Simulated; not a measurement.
## BN: 9 runs along one coordinate

System: BN (8 atoms in the cell).
Method: DFT PBEsol, scalar-relativistic, plane waves, PAW, PAW set soft_1, no spin polarisation.

The 9 runs differ only in the geometry, by a strain of the cell at fixed fractional positions. Against run 5, the strain is εxz = 0.02 η and εzz = η. The structure derives from a Materials Project entry.

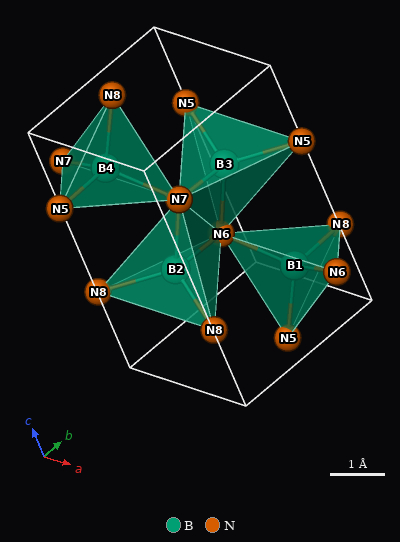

Figure 1. The structure of run 5 (polyhedral view of the cell of the calculation, set on other vectors, seen at an oblique angle; polyhedra are completed across the faces of the cell; atoms are numbered from 1 in the order of the input). An atom can appear more than once, as a periodic image.

**Input of run 5**
```yaml
crystal:
  lattice:
    - [4.3982250342, 0.0, -0.1539378762]
    - [0.0, 4.3982250342, 0.0]
    - [-0.0888311817, 0.0, 2.5380337638]
  atoms:
    - { symbol: B, position: [0.1741337327, 0.8258662673, 0.5] }
    - { symbol: B, position: [0.3258662673, 0.3258662673, 0.0] }
    - { symbol: B, position: [0.6741337327, 0.6741337327, 0.0] }
    - { symbol: B, position: [0.8258662673, 0.1741337327, 0.5] }
    - { symbol: "N", position: [0.8123909516, 0.8123909516, 0.5] }
    - { symbol: "N", position: [0.3123909516, 0.6876090484, 0.0] }
    - { symbol: "N", position: [0.6876090484, 0.3123909516, 0.0] }
    - { symbol: "N", position: [0.1876090484, 0.1876090484, 0.5] }
basis:
  ecutwfc: 520.0
kpoints:
  mp_grid: { grid: [6, 6, 10] }
hamiltonian:
  xc: pbesol
  pseudopotentials: { kind: paw, paw: { folder: soft_1 } }
scf:
  occupations: { method: gaussian, width: 0.05 }
output:
  forces: true
  stress: true
  eigenvalues: true
```

Command:
```bash
dft run input.yaml --threads 2 --pin off --max-ram 4096MiB --backend cpu --events-out ev --progress --plain --runs-dir out
```

Run 4 differs from it as follows:
```diff
-    - [-0.0888311817, 0.0, 2.5380337638]
+    - [-0.0888311817, 0.0, 2.4682378353]
```

**Results, with one run withheld**

| run | strain parameter η (%) | free energy per atom, from the lowest run given (meV) | pressure (GPa) | gap on the mesh (eV) |
| --- | --- | --- | --- | --- |
| 1 | −11.0135 | 309.06 | 65.39 | 4.08 |
| 2 | −8.2601 | 164.92 | 44.94 | 4.37 |
| 3 | −5.5067 | 70.44 | 27.73 | 4.48 |
| 4 | −2.7534 | ? | ? | ? |
| 5 | 0.0000 | 0.00 | 1.22 | 4.50 |
| 6 | 2.7534 | 11.43 | −8.86 | 4.48 |
| 7 | 5.5067 | 47.00 | −17.23 | 4.47 |
| 8 | 8.2601 | 102.36 | −24.15 | 4.45 |
| 9 | 11.0135 | 173.76 | −29.82 | 3.96 |

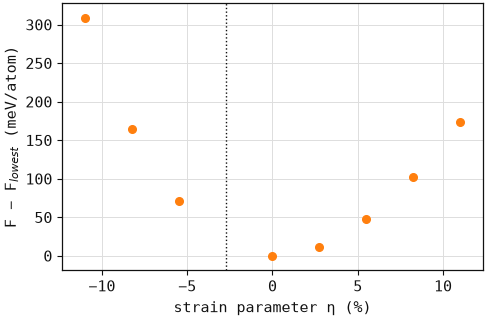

Figure 2. Free energy per atom of the runs given; the dotted line marks run 4.

Estimate the energy of run 4 from the others.

A cubic polynomial in the coordinate, fitted to the 8 runs given, misses them by at most 1.25 meV per atom. With x = η − 0.3442, it reads F = −1.2763 + 0.60611 x + 1.9483 x² − 0.044466 x³ (meV per atom). At run 4 it gives 16.86 meV per atom, and the run itself gives 17.72. The fit has its minimum at η = 0.1895 %. The fit misses that run by 0.86 meV per atom. The gap on the mesh lies between 3.96 eV (run 9) and 4.52 eV (run 4); run 4 has 4.52 eV. These are gaps of this functional on this mesh, which can miss the band edges; they aren't the measured gap.

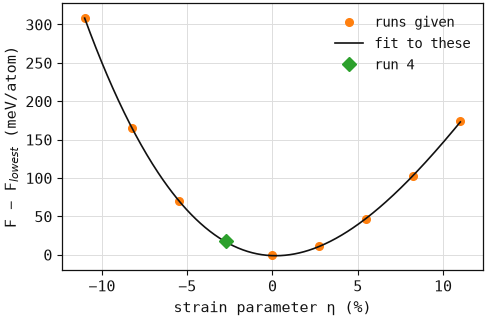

Figure 3. The fit and the withheld run.

**Output, shortened to warnings, some set-up lines, iterations and results (run 4)**
```
Warning: [file] the record states the generating functional pbe (its physics header spells it `PBE`), which answers neither for hamiltonian.xc's functional nor for the pbesol family's — results may be inconsistent (PPs are generated against a specific XC)
Warning: [file] the record states the generating functional pbe (its physics header spells it `PBE`), which answers neither for hamiltonian.xc's functional nor for the pbesol family's — results may be inconsistent (PPs are generated against a specific XC)
Basis set: ecut = 520 eV, 1299 PW (Γ), exchange–correlation on 72×72×40 points (8 copies of the dense FFT grid, shifted against one another)
Symmetry: 4 space group operations
k-points: 128 of 360
Initial density: superposition of atomic densities (chi_scale 0.1, normalization cell, long waves kept (reshape's long-wave potential 0.00 eV rms))
[...]
SCF iter   1: F=—  HF=-2137.196824 eV  |F-HF|=—  |Δ(HF+E_count)|=         —  Δρ=1.49e-1  dr2=8.84e0  ethr=3.10e-3  ⟨swp⟩=6.2  Hψ=14243  notcnv=0  defer=2
SCF iter   2: F=—  HF=-2134.329170 eV  |F-HF|=—  |Δ(HF+E_count)|=    2.87e0  Δρ=6.28e-2  dr2=1.01e0  ethr=3.10e-3  ⟨swp⟩=3.0  Hψ=7566  notcnv=0  defer=298
SCF iter   3: F=—  HF=-2134.084618 eV  |F-HF|=—  |Δ(HF+E_count)|=   2.45e-1  Δρ=2.17e-2  dr2=1.30e-1  ethr=3.10e-3  ⟨swp⟩=2.3  Hψ=5171  notcnv=0  defer=296
SCF iter   4: F=—  HF=-2134.064443 eV  |F-HF|=—  |Δ(HF+E_count)|=   2.02e-2  Δρ=2.70e-3  dr2=1.42e-3  ethr=4.06e-4  ⟨swp⟩=3.0  Hψ=5545  notcnv=0  defer=296
SCF iter   5: F=—  HF=-2134.064666 eV  |F-HF|=—  |Δ(HF+E_count)|=   2.23e-4  Δρ=4.23e-4  dr2=4.86e-5  ethr=4.44e-6  ⟨swp⟩=2.9  Hψ=5291  notcnv=0  defer=168
SCF iter   6: F=—  HF=-2134.064639 eV  |F-HF|=—  |Δ(HF+E_count)|=   2.71e-5  Δρ=3.13e-5  dr2=1.99e-7  ethr=1.52e-7  ⟨swp⟩=2.0  Hψ=4565  notcnv=0  defer=168
SCF iter   7: F=-2134.064639 eV  HF=-2134.064639 eV  |F-HF|=1.70e-8  |Δ(HF+E_count)|=   1.13e-7  Δρ=9.92e-6  dr2=2.54e-8  ethr=3.13e-10  ⟨swp⟩=10.0  Hψ=15127  notcnv=0
SCF 1 converged in 7 iterations: F = -2134.064639 eV  dr2 = 2.54e-8
SCF converged after 7 iterations
Free energy (F): -2134.064639 eV
Harris-Foulkes:  -2134.064639 eV  (|F-HF|=1.70e-8)
Internal energy: -2134.064639 eV  (E = F + TS)
E sigma→0 (E₀):  -2134.064639 eV
Fermi energy:    13.334398 eV
--- Per-component energies (eV) ---
  E_band       = 94.113586
  E_kinetic    = 739.571922
  E_local      = -695.007609  (includes V_loc(G=0)·N_el)
  E_nonlocal   = 170.931661
  E_hartree    = 217.305916
  E_xc         = -371.248927
  E_vxc        = -460.875439  (∫ρ·V_xc dr)
  E_paw        = -796.103996  (= ΣΔE_a)
  E_vpaw       = -95.115371  (= ΣTr[D̂ρ^β])
  E_aug_tail   = -0.000122  (compensation charges beyond the density's cutoff)
  E_ewald      = -1399.684723
  E_core_change = 0.171239  (= ΣΔE_core)
  E_smearing   = -0.000000  (= −TS)
  E_closure    = -0.000000  (closes the sum)
  Σ components = -2134.064639   (vs F -2134.064639, Δ=0.00e0)
--- Forces (eV/Å), atoms counted from 1 ---
  atom   1  B     -0.16257437     0.18980325    -0.47463402
  atom   2  B      0.16257437     0.18980325     0.47463402
  atom   3  B     -0.16257437    -0.18980325    -0.47463402
  atom   4  B      0.16257437    -0.18980325     0.47463402
  atom   5  N      0.23932431     0.30860181     0.67392297
  atom   6  N      0.23932431    -0.30860181     0.67392297
  atom   7  N     -0.23932431     0.30860181    -0.67392297
  atom   8  N     -0.23932431    -0.30860181    -0.67392297
  max |Σ_I F_I| component: 2.78e-17 eV/Å
--- Stress (GPa, compression-positive) ---
        4.777207       0.000000      26.202249
        0.000000       3.592439       0.000000
       26.202250       0.000000      31.522873
  P = ⅓ Tr σ = 13.2975 GPa (132.975 kbar)
```

The program warns: the PAW datasets were made with another functional.

Timing: 9 timed runs behind this (PBEsol single point; inputs of 8 atoms) needed 10 to 15 s of wall time each (median 11 s), on 2 threads of Arm Neoverse N1. The hosts were shared, and the program was a development build.
